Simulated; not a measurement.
# ZrO2 (P2_1/c): the dielectric response by several routes, part 2 of 2

Wanted: ε∞ of ZrO2 (P2_1/c) from perturbation theory, a sum over states and the RPA step of G0W0, with cost.

Linear response on r2SCAN, plane waves, PAW. Known limits of the many-body steps: not at the basis limit; no spin-orbit coupling.

So far. Step 2 (Response to a homogeneous field): One over ε∞ averages 0.21, somewhat under the quarter of exact exchange in PBE0. Step 3 (Independent-particle spectrum): The sum gives ε∞ = 5.00, 4.98 and 4.67 without local fields.

## 3. Independent-particle spectrum (continued)

Level of this step: independent-particle optics on r2SCAN, plane waves, PAW.

The loss function has structure finer than the step of the table below, so its rows give means over 1 eV, whole bins alone (the curve runs from 0 to 25 eV). Peaks (eV: height): xx 14.1: 1.08, 24.6: 0.867; yy 14.5: 1.17; zz 14.1: 1.74.

Independent particles, no local fields, Gaussian width 0.2 eV. Table of loss function by photon energy; means over each step:

```tsv
photon energy (eV)	xx	yy	zz
3	0	0	0
4	1.5e-4	0.00384	1.1e-4
5	0.0171	0.0243	0.0113
6	0.0661	0.0692	0.0604
7	0.0931	0.0904	0.0812
8	0.123	0.105	0.0811
9	0.117	0.116	0.0911
10	0.145	0.149	0.130
11	0.187	0.230	0.174
12	0.299	0.347	0.274
13	0.622	0.507	0.577
14	0.963	0.910	1.33
15	0.881	0.978	0.927
16	0.848	0.749	0.636
17	0.627	0.588	0.455
18	0.461	0.506	0.384
19	0.417	0.522	0.399
20	0.453	0.427	0.441
21	0.510	0.454	0.383
22	0.506	0.486	0.455
23	0.589	0.554	0.572
24	0.759	0.751	0.772
```

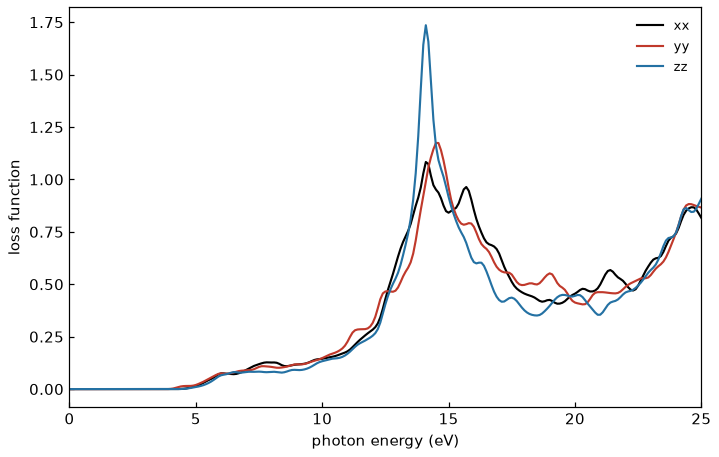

Loss function against photon energy.

## 4. RPA screening from the G0W0 run

G0W0 replaces the xc potential by the self-energy, built once from these orbitals. Only a window of levels is corrected, while the sums run over the empty bands that the input names.

This step: G0W0 on r2SCAN, plane waves, PAW.

input.yaml

```yaml
crystal:
  lattice:
    - [5.1487, 0.0, 0.0]
    - [0.0, 5.2023, 0.0]
    - [-0.8477618041, 0.0, 5.2551587544]
  atoms:
    - { symbol: Zr, position: [0.2762, 0.0397, 0.209] }
    - { symbol: Zr, position: [0.7238, 0.5397, 0.291] }
    - { symbol: Zr, position: [0.7238, 0.9603, 0.791] }
    - { symbol: Zr, position: [0.2762, 0.4603, 0.709] }
    - { symbol: O, position: [0.449, 0.7559, 0.4792] }
    - { symbol: O, position: [0.551, 0.2559, 0.0208] }
    - { symbol: O, position: [0.551, 0.2441, 0.5208] }
    - { symbol: O, position: [0.449, 0.7441, 0.9792] }
    - { symbol: O, position: [0.0694, 0.3315, 0.3463] }
    - { symbol: O, position: [0.9306, 0.8315, 0.1537] }
    - { symbol: O, position: [0.9306, 0.6685, 0.6537] }
    - { symbol: O, position: [0.0694, 0.1685, 0.8463] }
kpoints:
  mp_grid: { grid: [4, 4, 4] }
hamiltonian:
  xc: r2scan
scf:
  occupations: { method: fixed }
gw:
  n_empty_bands: 771
  ecut_chi: 180.0
  qp_bands: [v4, c4]
  qp_kpoints: band_edges
  screening: { model: contour_deformation }
```

Started as:

```sh
> dft run input.yaml --threads 3 --pin off --max-ram 92160MiB --backend cuda --events-out ev --progress --plain --runs-dir out --devices 1 --max-vram 13GiB
```

Numbers of over 12 decimals in the logs are rounded to 6 here.

What it wrote:

```text
GPUs: using 1 of 1 available (devices: 1).
[...]
GPU FFT provider: cuFFT
GPU libraries: cuBLAS 13.8.2, cuFFT 12.4.0, cuSOLVER 12.3.4
Crystal: 12 atoms, lattice volume = 140.760 Å³
Basis set: ecut = 500 eV, 3617 PW (Γ), exchange–correlation on 160×160×160 points (64 copies of the dense FFT grid, shifted against one another)
Bands: 60, of which v1, the nominal top of the filled ones, is band 48 counted from 1 (47 counted from 0)
[...]
0    52     15.6362   -11.2288    -5.5369   -17.6393  0.7975    16.5187    16.5098  root
[...]
29    49     14.7822   -10.9676    -4.9706   -16.7138  0.8086    15.5635    15.5577  root
    29    50     14.7822   -10.9676    -4.9706   -16.7138  0.8086    15.5635    15.5577  root
    29    51     15.3296   -10.9300    -5.2464   -16.9872  0.8067    16.1472    16.1404  root
    29    52     15.3296   -10.9300    -5.2464   -16.9872  0.8067    16.1472    16.1404  root
[key lines of the parts left out:]
SCF converged after 8 iterations
Free energy (F): -21352.900710 eV
Fermi energy:    10.196350 eV
```

It took 2.9 min on 1 × NVIDIA H100 80GB HBM3 (shared by 6 runs) with 3 threads of AMD EPYC 7R13 (Zen 3), shared host; peak memory 5.2 GiB; 5.2 min of CPU time.

Numbers from this step:

```yaml
bands_summed: 819
rpa_eps_infinity_on_this_mesh_eigenvalues: 4.300, 4.653, 4.675
plane_waves_in_the_screening_matrix: 771
g0w0_gap_on_the_mesh: 5.343 eV
k_of_the_valence_top: 0, 0, 0
k_of_the_conduction_bottom: -0.5, 0, 0
starting_gap_on_the_mesh: 4.165 eV
least_direct_g0w0_gap_on_the_computed_points: 5.422 eV
```

The gap on the mesh goes from 4.17 eV to 5.34 eV, a correction of +1.18 eV. Between the two edge states, bare exchange in place of the xc potential would open the gap by 10.40 eV, and correlation takes back 9.22 eV.

Mean over the mesh in bins of 0.25 1/Å. Table of static inverse dielectric function, diagonal by length of q+G:

```tsv
length of q+G (Å⁻¹)	static inverse dielectric function, diagonal
0.30	0.235
1.01	0.368
1.76	0.551
2.50	0.701
3.25	0.801
3.75	0.845
4.50	0.893
5.25	0.928
6.00	0.954
6.75	0.973
```

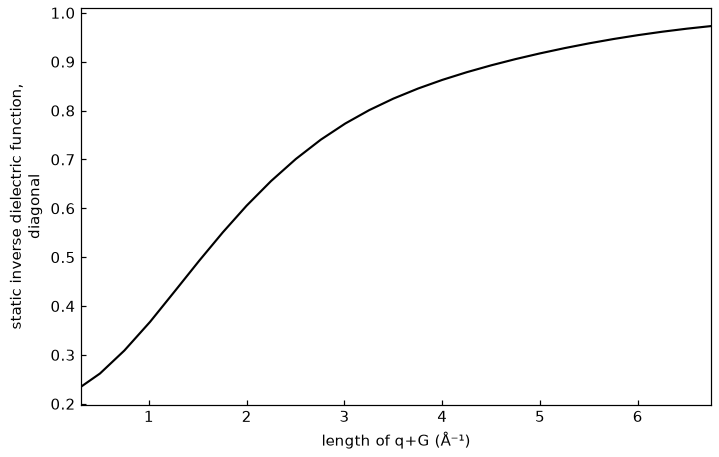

Static inverse dielectric function, diagonal, plotted against length of q+G.

## 5. The values together

Times are wall times on 1 × NVIDIA H100 80GB HBM3 (shared by 6 runs) with 3 threads of AMD EPYC 7R13 (Zen 3), shared host, good to a factor of about two.

```tsv
method	mesh	ε∞, low	middle	high	mean	time
perturbation theory (local fields and xc kernel)	4×4×4 (response on 64 points)	4.60	4.98	5.01	4.86	1.8 min
sum over states (no local fields)	4×4×4	4.67	4.98	5.00	4.88	1.8 min
RPA with local fields, on the GW mesh	4×4×4	4.30	4.65	4.68	4.54	2.9 min
```

## 6. Summary of results

```yaml
perturbation_theory_local_fields_and_xc_kernel: 4.60, 4.98, 5.01
sum_over_states_no_local_fields: 4.67, 4.98, 5.00
rpa_with_local_fields_on_the_gw_mesh: 4.30, 4.65, 4.68
```

In words: Mean Born effective charge: Zr1 5.32, O5 -2.63, O9 -2.69 e. Distinct peaks of the ε₂ (xx) stand at 7.0 and 9.3 eV; the one at 9.3 eV is strongest. The most distinct maxima of the loss function (xx) lie at 14.1 and 24.6 eV, the highest at 14.1 eV. The sum without local fields gives 4.88 in the mean against 4.86 by perturbation theory; local fields lower ε∞ and the xc kernel gives part of it back, though the sum also carries the error of its own mesh. The RPA values on the 4×4×4 mesh average 0.93 times those of perturbation theory (means 4.54 and 4.86). Without the xc kernel RPA should lie a little lower, as the mean does. r2SCAN usually puts the gap too low, which tends to raise ε∞. Ions are clamped, so the lattice part of the static constant is not in these numbers.

[Paths, hosts, dates, memory and timing lines, banners, echoed tables and standing remarks are left out of the program output.]

[Logs are printed without paths, hosts, clocks, repeated set-up lines and the standing remarks that a program may print on its own settings, such as how far it seeks lower states.]

[Runs of the session that timed out or met a known fault of the program may be left out.]

[Cells called generated may have been cut or substituted from an entry of the Crystallography Open Database or the Materials Project.]

[Hosts, paths, dates, database ids (printed as entryN), source tags and the programs' standing remarks are cut or masked in the printed files.]
